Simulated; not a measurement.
# ZnS (F-43m): optical mode 2 T2, singlet against strain, fitted and tested on a withheld row

The database entry behind the starting cell differs from later determinations by our own check (about 0.1 % short), so it need not match the best structure at ambient conditions.

System: ZnS (F-43m), 1 S and 1 Zn in the cell. From the study “ZnS (F-43m): modes against uniaxial strain along [001]”.

Method: DFT PBE, scalar-relativistic, plane waves, PAW; PAW set soft_1. Settings shared by all rows: cutoff 420 eV. These are harmonic frequencies at zero temperature: anharmonic shifts, linewidths and thermal expansion are left out. Only the zone centre was solved, so an instability at another wavevector cannot show here.

Without the LO-TO term; optical modes are counted from below at rest and tracked from member to member by their patterns, and modes that stay within 0.3 cm⁻¹ of each other stand once; labels, where given, are those at rest; the edges not held and the atoms are relaxed in each cell.

The table, with one value held back:

```csv
strain (%),"optical mode 2 T2, singlet (cm⁻¹)"
-4,260.10
-3,260.37
-2,260.48
-1,?
0,260.14
1,259.73
2,259.11
3,258.30
4,257.28
```

Q: Choose a law, fit it, and give the withheld optical mode 2 T2, singlet (strain = -1 %).

**Law.** A mode that keeps its pattern shifts smoothly with strain, linearly at first; a cubic holds the slope and its change. In symbols, ω = c0 + c1 x + c2 x² + c3 x³, x in %, with optical mode 2 T2, singlet in cm⁻¹.

**Fit.** Least squares on 8 rows gives c0 = 260.155, c1 = -0.33707, c2 = -0.09137 and c3 = -9.5654e-4.

```csv
strain (%),computed,fit,computed − fit
-4,260.10,260.103,-0.003
-3,260.37,260.370,0.000
-2,260.48,260.471,0.009
0,260.14,260.155,-0.015
1,259.73,259.726,0.004
2,259.11,259.108,0.002
3,258.30,258.296,0.004
4,257.28,257.284,-0.004
```

At zero strain the mode shifts by -0.337 cm⁻¹, or -0.13 %, for each percent of strain.

**Prediction.** At strain = -1 % the law predicts 260.402 cm⁻¹. The computed value is 260.41 cm⁻¹, 0.008 above the prediction (under 0.1 % of it). The row lies between fitted rows, so this is an interpolation. The miss is about equal to the rms residual of the fit, 0.007.

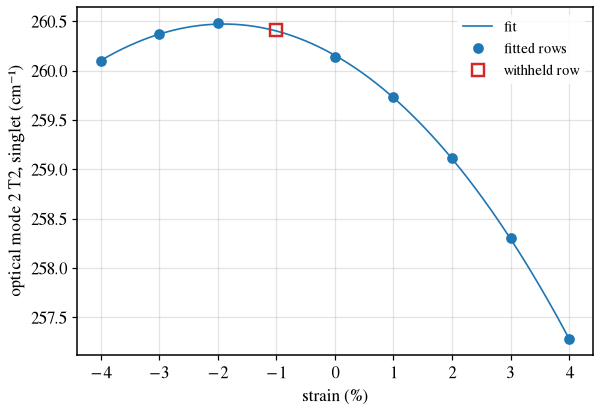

The rows, the fitted law and the withheld row.

Wall times in the study that this comes from, which may hold more runs than are used here (PBE, ZnS, 2 atoms, cutoff 420 eV), all on 4 threads of Intel Xeon Platinum 8259CL at 2.50GHz (Skylake/Cascade Lake), shared host:

| run | k-mesh | runs | wall time |
| --- | --- | --- | --- |
| cell relaxation | 10×10×10 | 1 | 4.4 s |
| cell relaxation | 12×12×12 | 9 | 5.6 to 15 s each |
| DFPT phonons | 12×12×12 | 9 | 34 s to 2.2 min each |

[Logs are printed without paths, hosts, clocks, repeated set-up lines and the standing remarks that a program may print on its own settings, such as how far it seeks lower states.]

[Hosts, paths, dates, database ids (printed as entryN), source tags and the programs' standing remarks are cut or masked in the printed files.]
